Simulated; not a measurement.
Single-point calculation, with input and output: CH6LiNSi

CH6LiNSi, computed with RKS PBE0-D4/def2-TZVPP.

The geometry comes from this level: PBE0-D4/def2-TZVP.

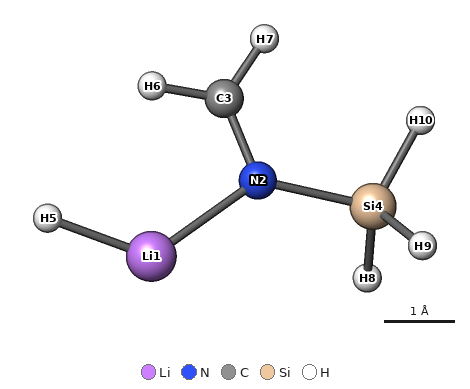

*The structure (ball-and-stick view, seen at a tilt; atoms are numbered from 1 in the order of the input). Sticks mark near contacts.*

Bond lengths as drawn: C–H 1.10 Å, C–N 1.27 Å, H–Li 1.63 Å, H–Si 1.48 to 1.49 Å, Li–N 2.02 Å and N–Si 1.76 Å.

**Input**
```yaml
crystal:
  periodic: [false, false, false]
  atoms:
    - {symbol: Li, position_ang: [-2.229053, -0.856311, -0.840766]}
    - {symbol: N, position_ang: [-0.402445, -0.436435, -0.093261]}
    - {symbol: C, position_ang: [-0.105879, 0.668019, -0.641508]}
    - {symbol: Si, position_ang: [0.682981, -1.244210, 1.034618]}
    - {symbol: H, position_ang: [-3.084137, 0.044173, -1.899527]}
    - {symbol: H, position_ang: [-0.814105, 1.131714, -1.336690]}
    - {symbol: H, position_ang: [0.840828, 1.191084, -0.450848]}
    - {symbol: H, position_ang: [0.989044, -2.581663, 0.474021]}
    - {symbol: H, position_ang: [-0.042403, -1.392085, 2.318628]}
    - {symbol: H, position_ang: [1.925738, -0.446886, 1.215273]}
basis:
  gaussian: {orbitals: def2-TZVPP}
hamiltonian: {xc: pbe0, dispersion: d4}
output: {orbitals: {seedname: orbitals}}
```

Command:
```bash
dft run in.yaml --threads 2 --pin off --events-out ev --progress --plain --max-ram 4352MiB
```

**What the program printed**
```
Functional definition: PBE0
  name "PBE0"
  cite "Adamo & Barone, J. Chem. Phys. 110, 6158 (1999) doi:10.1063/1.478522"
  cite "Perdew, Burke & Ernzerhof, Phys. Rev. Lett. 77, 3865 (1996) doi:10.1103/PhysRevLett.77.3865"
  parent pbe
  parameter a = 0.25
  parameter kappa = 0.804
  parameter beta = 0.06672455060314922
  exchange = (1 - a)*pbe_x(kappa = kappa, mu = beta*pi^2/3) + a*exact_x
  correlation = pbe_c(beta = beta)
1125 factors; their error is unknown
mean field evaluation 1: about -10694.8174 eV, gradient 4.9e1 eV
mean field evaluation 2: about -10688.3697 eV, gradient 7.1e1 eV
mean field evaluation 4: about -10700.0922 eV, gradient 5.0e0 eV
mean field evaluation 8: about -10700.1680 eV, gradient 4.4e-2 eV
mean field -10700.16798856 eV, -393.2239207451 hartree, gradient 4.6e-5 eV, S^2 0.000000; 0 other end points of the search recorded, 0 dependent functions left out
reference -10700.16803646 eV, -393.2239225055 hartree; 18, 18 occupied and 189, 189 virtual orbitals, 1125 factors
Total energy: -10700.32381532 eV, -393.2296472729 hartree
```

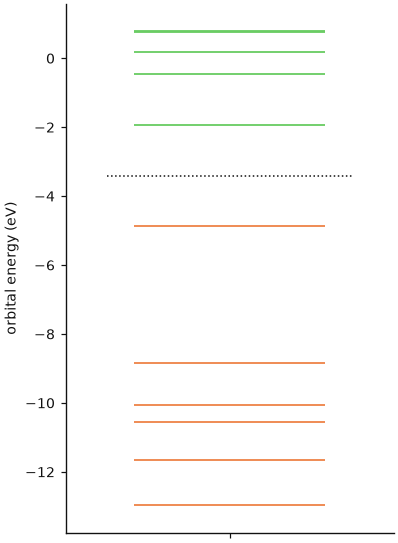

*Orbital energies near the frontier; the dotted line parts filled from empty levels, and levels within 0.02 eV of each other stand side by side.*

Highest filled −4.86 eV, lowest empty −1.95 eV, 2.91 eV apart.

**Summary**

| quantity | value |
| --- | --- |
| outcome | converged |
| total energy | −10700.3238 eV |
| mean-field energy | −10700.1680 eV |
| dispersion energy | −0.1558 eV |
| SCF solution under orbital rotations | stable |
| HOMO | −4.86 eV |
| LUMO | −1.95 eV |
| hardware | 2 threads of Arm Neoverse V2, 95 GiB of memory available, shared host |
| wall time | 3 s (CPU time 5.7 s) |
| peak memory | 0.37 GiB |
